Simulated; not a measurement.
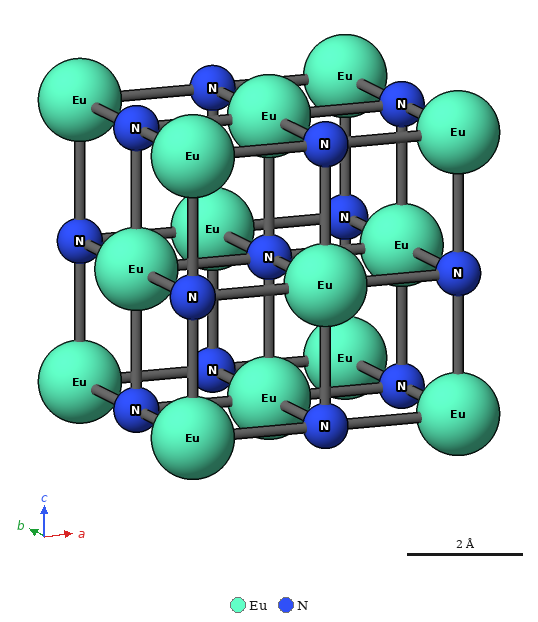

*The structure as given in the input (ball-and-stick view of the cell 4 times as large as that of the calculation, set on its symmetry axes, seen slightly off an axis). An atom can appear more than once, as a periodic image.*

## Single-point calculation of EuN

System: EuN (Fm-3m, 2 atoms in the cell).
Method: DFT, PBEsol, plane waves, PAW.

The structure derives from an entry of the Crystallography Open Database. It belongs to a series of runs on one base structure; here: cone of 30 degrees at 0 of the way from GAMMA to X, PAW files.

Input file:
```yaml
crystal:
  lattice:
    - [0.0, 2.507, 2.507]
    - [2.507, 0.0, 2.507]
    - [2.507, 2.507, 0.0]
  atoms:
    - { symbol: Eu, position: [0.0, 0.0, 0.0], spin: 6.1, spin_axis: [0.5, 0.0, 0.8660254] }
    - { symbol: "N", position: [0.5, 0.5, 0.5], spin: 0.4, spin_axis: [-0.5, 0.0, -0.8660254] }
magnetization:
  noncollinear: true
  spin_spiral: { q: [0.0, 0.0, 0.0] }
  spin_locking: { lock_directions: true }
kpoints:
  mp_grid: { grid: [12, 12, 12] }
scf:
  occupations: { method: fermi_dirac, width: 0.05 }
hamiltonian:
  xc: pbesol
  pseudopotentials: { kind: paw }
output:
  eigenvalues: false
```

Hardware: 2 threads of Arm Neoverse V2, 24 GiB of memory available, shared host.

Command:
```bash
dft run input.yaml --threads 2 --pin off --max-ram 5120MiB --backend cpu --events-out ev --progress --plain --runs-dir out
```

Output:
```
Warning: magnetization.spin_spiral: disabling space-group detection — beside a Hubbard shell, its report or a lock it is not worked out which of the operations that keep the spiral keep those too, and one that does not would average them into another order's, and files of the run's orbitals state none, so no spatial operation reduces the k-mesh or symmetrises the density; of a planar spiral with no Hubbard correction or report and no files of its own orbitals, on a mesh that holds points beside their negatives, k and −k, whose spinors are each other's conjugates with the components exchanged, are solved as one point, and the moment along z is held at nought; crystal.symmetry.detect: false solves the whole mesh
settings of this run that can trade accuracy for cost: output.eigenvalues: false. Do not mix this run's numbers with those of runs without the same settings; the input reference describes each key
band count auto-derived: 36, from the close of a first SCF at 30 (N_el = 22.0; filled up to band 22; 30 by the electrons, moments and atoms)
Engine: dft, aarch64-unknown-linux-gnu
Pseudopotentials: kind: paw
Pseudopotential: Eu, paw, valence charge 17, recommended cutoff 420 eV (normal), Eu.paw
Pseudopotential: N, paw, valence charge 5, recommended cutoff 420 eV (normal), N.paw
Functional definition: PBEsol
  exchange = pbesol_x
  correlation = pbesol_c
Crystal: 2 atoms, lattice volume = 31.513 Å³
Basis set: ecut = 420 eV, 609 PW (Γ)
Bands: 30, of which v1, the nominal top of the filled ones, is band 22 counted from 1 (21 counted from 0)
Symmetry: 1 space group operations
k-points: 1728
Spin spiral: q = (0, 0, 0) of the reciprocal vectors; moments are told in the frame that turns with it, a site's in that at the site
Non-local potential: Eu, projectors of the file, l = 0: 3, l = 1: 2, l = 2: 2, l = 3: 3
Non-local potential: N, projectors of the file, l = 0: 2, l = 1: 2, l = 2: 1
PAW form: soft (Blöchl's): semilocal exchange-correlation on the pseudo side does not see the compensation charge
PAW frozen core: Eu, regenerated for the run's functional, and the local potential with it (the file was generated under x = pbe(κ = 0.804, μ = 0.2195149727645171), c = pbe(β = 0.06672455060314922))
PAW frozen core: N, regenerated for the run's functional, and the local potential with it (the file was generated under x = pbe(κ = 0.804, μ = 0.2195149727645171), c = pbe(β = 0.06672455060314922))
PAW one-centre angular grid: Eu, 590 points (default); XC on 64 Gauss nodes
PAW one-centre angular grid: N, 110 points (default); XC on 64 Gauss nodes
Initial density: superposition of atomic densities (chi_scale 0.1, normalization cell)
Starting moments: Σ|m| = 6.5 μB on 2 of 2 sites
Initial wavefunctions: pseudopotential atomic-orbital guess
Functional: x = pbesol(κ = 0.804, μ = 0.12345679012345678), c = pbesol(β = 0.046)
SCF iter   1: F=-9033.928193 eV  HF=-9045.249398 eV  |F-HF|=1.13e1  |Δ(HF+E_count)|=         —  Δρ=4.26e-1  dr2=1.37e1  dr2_m=1.74e1  ethr=3.10e-3  |M|=6.00e0 ∫|m|=6.38e0 μB  |m|>n=0.0e0 m-floor=0.0e0 τ_xc=9.3e-10 mc-row=0.0e0  β_m=0.30  ⟨swp⟩=4.8  Hψ=177242  notcnv=0  defer=29
preconditioner: auto → Kerker (q_TF=auto, 2.570 Å⁻¹)  [metal: Δε(μ)=0.000 eV  Ē_g=10.533 eV  σ=0.050 eV  W_gap=0.00  n_scr=14 (ndim 8)  ℏωp=29.6 eV  f_vac=0.000  D(μ)=8.89/eV (n_scr^D=180)]
spin=Noncollinear: Kerker preconditioning applied to the charge; magnetization (m_x, m_y, m_z) channels mix plain (no charge-response kernel on spin).
SCF iter   2: F=-9044.551713 eV  HF=-9044.254447 eV  |F-HF|=2.97e-1  |Δ(HF+E_count)|=   9.95e-1  Δρ=3.89e-1  dr2=1.14e0  dr2_m=1.46e1  ethr=3.10e-3  |M|=6.00e0 ∫|m|=6.80e0 μB  |m|>n=0.0e0 m-floor=0.0e0 τ_xc=1.0e-9 mc-row=0.0e0  β_m=0.65  ⟨swp⟩=4.2  Hψ=151912  notcnv=0  defer=1540
SCF iter   3: F=-9043.004115 eV  HF=-9045.435076 eV  |F-HF|=2.43e0  |Δ(HF+E_count)|=    1.18e0  Δρ=8.14e-2  dr2=2.05e0  dr2_m=4.69e-1  ethr=3.10e-3  |M|=6.00e0 ∫|m|=6.52e0 μB  |m|>n=0.0e0 m-floor=0.0e0 τ_xc=1.2e-9 mc-row=0.0e0  β_m=0.69  ⟨swp⟩=5.4  Hψ=133371  notcnv=0  defer=3290
SCF iter   4: F=-9044.594553 eV  HF=-9045.274136 eV  |F-HF|=6.80e-1  |Δ(HF+E_count)|=   1.61e-1  Δρ=5.08e-2  dr2=6.05e-1  dr2_m=2.48e-1  ethr=3.10e-3  |M|=6.00e0 ∫|m|=6.98e0 μB  |m|>n=0.0e0 m-floor=0.0e0 τ_xc=1.3e-9 mc-row=0.0e0  β_m=0.63  ⟨swp⟩=4.8  Hψ=132508  notcnv=0  defer=2935
SCF iter   5: F=-9045.189612 eV  HF=-9045.191962 eV  |F-HF|=2.35e-3  |Δ(HF+E_count)|=   8.22e-2  Δρ=4.99e-3  dr2=9.00e-3  dr2_m=4.47e-4  ethr=2.75e-3  |M|=6.00e0 ∫|m|=6.79e0 μB  |m|>n=0.0e0 m-floor=0.0e0 τ_xc=1.1e-9 mc-row=0.0e0  β_m=0.75  ⟨swp⟩=4.2  Hψ=93382  notcnv=0  defer=2822
SCF iter   6: F=-9045.190871 eV  HF=-9045.191560 eV  |F-HF|=6.89e-4  |Δ(HF+E_count)|=   4.02e-4  Δρ=2.71e-3  dr2=2.08e-3  dr2_m=1.30e-4  ethr=4.09e-5  |M|=6.00e0 ∫|m|=6.79e0 μB  |m|>n=0.0e0 m-floor=0.0e0 τ_xc=1.6e-9 mc-row=0.0e0  β_m=0.88  ⟨swp⟩=3.0  Hψ=87493  notcnv=0  defer=2822
SCF iter   7: F=-9045.191410 eV  HF=-9045.191733 eV  |F-HF|=3.23e-4  |Δ(HF+E_count)|=   1.73e-4  Δρ=1.20e-3  dr2=4.53e-4  dr2_m=7.12e-5  ethr=9.46e-6  |M|=6.00e0 ∫|m|=6.78e0 μB  |m|>n=0.0e0 m-floor=0.0e0 τ_xc=6.5e-9 mc-row=0.0e0  β_m=0.94  ⟨swp⟩=2.1  Hψ=71000  notcnv=0  defer=2822
SCF iter   8: F=-9045.191681 eV  HF=-9045.191729 eV  |F-HF|=4.82e-5  |Δ(HF+E_count)|=   4.06e-6  Δρ=3.95e-4  dr2=4.73e-5  dr2_m=7.03e-6  ethr=2.06e-6  |M|=6.00e0 ∫|m|=6.78e0 μB  |m|>n=0.0e0 m-floor=0.0e0 τ_xc=4.2e-8 mc-row=0.0e0  β_m=0.88  ⟨swp⟩=1.5  Hψ=51629  notcnv=0  defer=2822
SCF iter   9: F=-9045.191724 eV  HF=-9045.191725 eV  |F-HF|=1.51e-6  |Δ(HF+E_count)|=   3.85e-6  Δρ=8.22e-5  dr2=2.06e-6  dr2_m=5.12e-7  ethr=2.15e-7  |M|=6.00e0 ∫|m|=6.78e0 μB  |m|>n=0.0e0 m-floor=0.0e0 τ_xc=1.6e-7 mc-row=0.0e0  β_m=0.94  ⟨swp⟩=2.7  Hψ=84255  notcnv=0  defer=2822
SCF iter  10: F=-9045.191725 eV  HF=-9045.191726 eV  |F-HF|=2.50e-7  |Δ(HF+E_count)|=   1.72e-7  Δρ=1.57e-4  dr2=4.02e-7  dr2_m=2.07e-6  ethr=9.38e-9  |M|=6.00e0 ∫|m|=6.78e0 μB  |m|>n=0.0e0 m-floor=0.0e0 τ_xc=8.8e-7 mc-row=0.0e0  β_m=0.94  ⟨swp⟩=2.2  Hψ=69456  notcnv=0  defer=2822
SCF iter  11: F=-9045.191725 eV  HF=-9045.191725 eV  |F-HF|=5.45e-8  |Δ(HF+E_count)|=   2.18e-7  Δρ=1.07e-5  dr2=3.76e-8  dr2_m=1.02e-8  ethr=4.55e-10  |M|=6.00e0 ∫|m|=6.78e0 μB  |m|>n=0.0e0 m-floor=0.0e0 τ_xc=1.1e-7 mc-row=0.0e0  ⟨swp⟩=3.1  Hψ=133186  notcnv=0
SCF 1, on 30 bands, converged in 11 iterations: F = -9045.191725 eV; the run's SCF on all bands comes behind
  greatest PAW one-centre occupation: 0.989 electrons in one spin orbital (limit 2), on the Eu atom at site 0 (counted from 0), in its partial waves of l = 0
The result of the SCF on 30 bands, without forces or a stress, told ahead of the SCF on all bands, whose result is the run's:
SCF converged after 11 iterations
Stability not checked: this state was not tested for a lower state beside it, because a magnetisation constraint still acts at the end of the SCF (magnetization_constraint; see scf.lower_state_search)
Magnetization: |M| = 6.0000 μB,  M = (+3.0000, -0.0000, +5.1961) μB
Absolute magnetization: 6.7810 μB (∫|m|, with the PAW one-centre terms)
  site 0: m = (+3.0691, -0.0000, +5.3157) μB, |m| = 6.1380 μB  (R = 1.03 Å)
  site 1: m = (-0.1927, +0.0000, -0.3338) μB, |m| = 0.3854 μB  (R = 1.03 Å)
--- Magnetisation constraints (ε_frz = 1.0e-4 eV) ---
  site  kind           target                            achieved (μB)             |Δ|max (μB)  g (eV/μB)                    λ_eff  esc  ok   flags
  0     per_site_axis  ê (+0.500, +0.000, +0.866) ≥0.00  (+3.069, -0.000, +5.316)  4.17e-5      (+8.3e-5, -1.4e-5, -4.8e-5)  1.000  0    yes
  1     per_site_axis  ê (-0.500, +0.000, -0.866) ≥0.00  (-0.193, +0.000, -0.334)  2.02e-6      (-4.0e-6, +6.8e-7, +2.3e-6)  1.000  0    yes
Free energy (F): -9045.191725 eV
Harris-Foulkes:  -9045.191725 eV  (|F-HF|=5.45e-8)
Internal energy: -9045.166566 eV  (E = F + TS)
E sigma→0 (E₀):  -9045.179145 eV
Entropy (-TS):   -0.025160 eV (-12.580 meV/atom)
Fermi energy:    13.402910 eV
--- Per-component energies (eV) ---
  E_band       = 72.904588
  E_kinetic    = 495.891712
  E_local      = -1718.361585  (includes V_loc(G=0)·N_el)
  E_nonlocal   = 488.135788
  E_hartree    = 657.484881
  E_xc         = -243.759740
  E_vxc        = -288.988970  (∫ρ·V_xc dr)
  E_paw        = -6391.905549  (= ΣΔE_a)
  E_vpaw       = -218.737826  (= ΣTr[D̂ρ^β])
  E_aug_tail   = 0.000090  (compensation charges beyond the density's cutoff)
  E_constr_dc  = 0.000000  (∫m·b dr)
  E_ewald      = -2333.267092
  E_core_change = 0.614930  (= ΣΔE_core)
  E_smearing   = -0.025160  (= −TS)
  E_closure    = -0.000000  (closes the sum)
  E_penalty    = 0.000000  (constraint; not in F)
  Σ components = -9045.191725   (vs F -9045.191725, Δ=0.00e0)
Bands: 36, of which v1, the nominal top of the filled ones, is band 22 counted from 1 (21 counted from 0)
Spin spiral: q = (0, 0, 0) of the reciprocal vectors; moments are told in the frame that turns with it, a site's in that at the site
Initial density: handed on by an earlier stage of this run
Starting moments: Σ|m| = 6.5 μB on 2 of 2 sites; this step starts from the density that it was given
iter 1 solved again at ethr=6.26e-9 eV; its pass at ethr=3.10e-3 eV (dr2=1.38e-6 eV) is discarded
SCF iter   1: F=-9045.191725 eV  HF=-9045.191725 eV  |F-HF|=6.67e-8  |Δ(HF+E_count)|=         —  Δρ=1.10e-5  dr2=4.76e-8  dr2_m=1.08e-8  ethr=6.26e-9  |M|=6.00e0 ∫|m|=6.78e0 μB  |m|>n=0.0e0 m-floor=0.0e0 τ_xc=5.7e-8 mc-row=0.0e0  β_m=0.30  ⟨swp⟩=4.1  Hψ=439074  notcnv=0
preconditioner: auto → Kerker (q_TF=auto, 2.570 Å⁻¹)  [metal: Δε(μ)=0.011 eV  Ē_g=11.687 eV  σ=0.050 eV  W_gap=0.06  n_scr=14 (ndim 8)  ℏωp=29.6 eV  f_vac=0.000  D(μ)=2.92/eV (n_scr^D=26)]
spin=Noncollinear: Kerker preconditioning applied to the charge; magnetization (m_x, m_y, m_z) channels mix plain (no charge-response kernel on spin).
SCF iter   2: F=-9045.191725 eV  HF=-9045.191725 eV  |F-HF|=3.78e-8  |Δ(HF+E_count)|=   2.93e-9  Δρ=1.61e-5  dr2=5.28e-8  dr2_m=1.62e-8  ethr=2.17e-10  |M|=6.00e0 ∫|m|=6.78e0 μB  |m|>n=0.0e0 m-floor=0.0e0 τ_xc=2.8e-8 mc-row=0.0e0  ⟨swp⟩=3.1  Hψ=137867  notcnv=0
SCF 2 converged in 2 iterations: F = -9045.191725 eV  dr2 = 5.28e-8
```

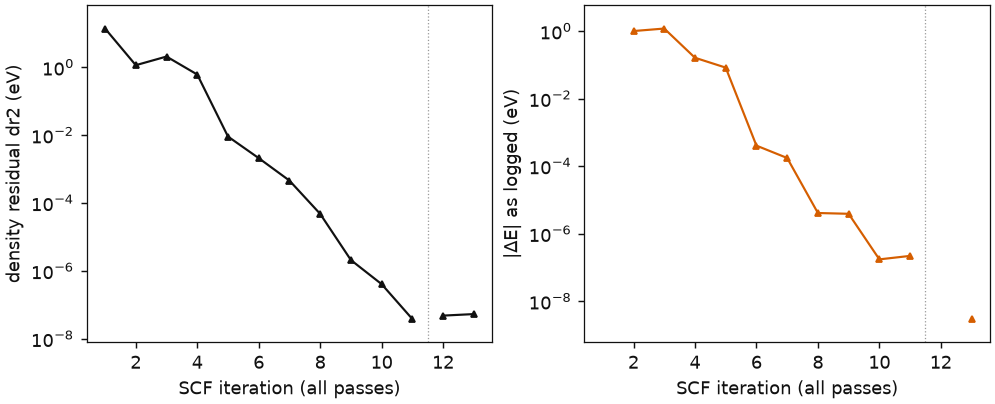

*Convergence of the self-consistent field: density residual dr2 and size of the energy change against the SCF iteration. The dotted line parts a first SCF on fewer bands from the closing SCF on all bands, which starts from the first one's density.*

The passes take 11 and 2 iterations.

```
SCF converged after 13 iterations (11 of them on 30 bands)
Stability not checked: this state was not tested for a lower state beside it, because a magnetisation constraint still acts at the end of the SCF (magnetization_constraint; see scf.lower_state_search)
Magnetization: |M| = 6.0000 μB,  M = (+3.0000, +0.0000, +5.1962) μB
Absolute magnetization: 6.7809 μB (∫|m|, with the PAW one-centre terms)
  site 0: m = (+3.0689, +0.0000, +5.3156) μB, |m| = 6.1379 μB  (R = 1.03 Å)
  site 1: m = (-0.1927, -0.0000, -0.3337) μB, |m| = 0.3854 μB  (R = 1.03 Å)
--- Magnetisation constraints (ε_frz = 1.0e-4 eV) ---
  site  kind           target                            achieved (μB)             |Δ|max (μB)  g (eV/μB)                    λ_eff  esc  ok   flags
  0     per_site_axis  ê (+0.500, +0.000, +0.866) ≥0.00  (+3.069, +0.000, +5.316)  2.46e-5      (-4.9e-5, +8.3e-6, +2.8e-5)  1.000  0    yes
  1     per_site_axis  ê (-0.500, +0.000, -0.866) ≥0.00  (-0.193, -0.000, -0.334)  1.21e-6      (+2.4e-6, -4.1e-7, -1.4e-6)  1.000  0    yes
Free energy (F): -9045.191725 eV
Harris-Foulkes:  -9045.191725 eV  (|F-HF|=3.78e-8)
Internal energy: -9045.166561 eV  (E = F + TS)
E sigma→0 (E₀):  -9045.179143 eV
Entropy (-TS):   -0.025165 eV (-12.582 meV/atom)
Fermi energy:    13.403092 eV
--- Per-component energies (eV) ---
  E_band       = 72.906405
  E_kinetic    = 495.893796
  E_local      = -1718.344884  (includes V_loc(G=0)·N_el)
  E_nonlocal   = 488.128693
  E_hartree    = 657.471792
  E_xc         = -243.760789
  E_vxc        = -288.990353  (∫ρ·V_xc dr)
  E_paw        = -6391.903097  (= ΣΔE_a)
  E_vpaw       = -218.734165  (= ΣTr[D̂ρ^β])
  E_aug_tail   = 0.000090  (compensation charges beyond the density's cutoff)
  E_constr_dc  = 0.000000  (∫m·b dr)
  E_ewald      = -2333.267092
  E_core_change = 0.614930  (= ΣΔE_core)
  E_smearing   = -0.025165  (= −TS)
  E_closure    = -0.000000  (closes the sum)
  E_penalty    = 0.000000  (constraint; not in F)
  Σ components = -9045.191725   (vs F -9045.191725, Δ=0.00e0)
settings of this run that can trade accuracy for cost: output.eigenvalues: false. Do not mix this run's numbers with those of runs without the same settings; the input reference describes each key
```

Key numbers:

```json
{"quantity": "outcome", "value": "converged"}
{"quantity": "space group (tolerance 0.01 Å)", "value": "Fm-3m (225)"}
{"quantity": "electrons treated", "value": "22"}
{"quantity": "free energy", "value": "−9045.1917 eV"}
{"quantity": "Fermi energy", "value": "13.403 eV"}
{"quantity": "net moment of the cell", "value": "6.00 μB"}
{"quantity": "integrated absolute moment", "value": "6.78 μB"}
{"quantity": "wall time", "value": "7.8 min (CPU time 16 min)"}
{"quantity": "peak memory", "value": "3.2 GiB"}
```

Remarks:

Settings chosen away from the usual ones: cone of 30 degrees at 0 of the way from GAMMA to X, PAW files.
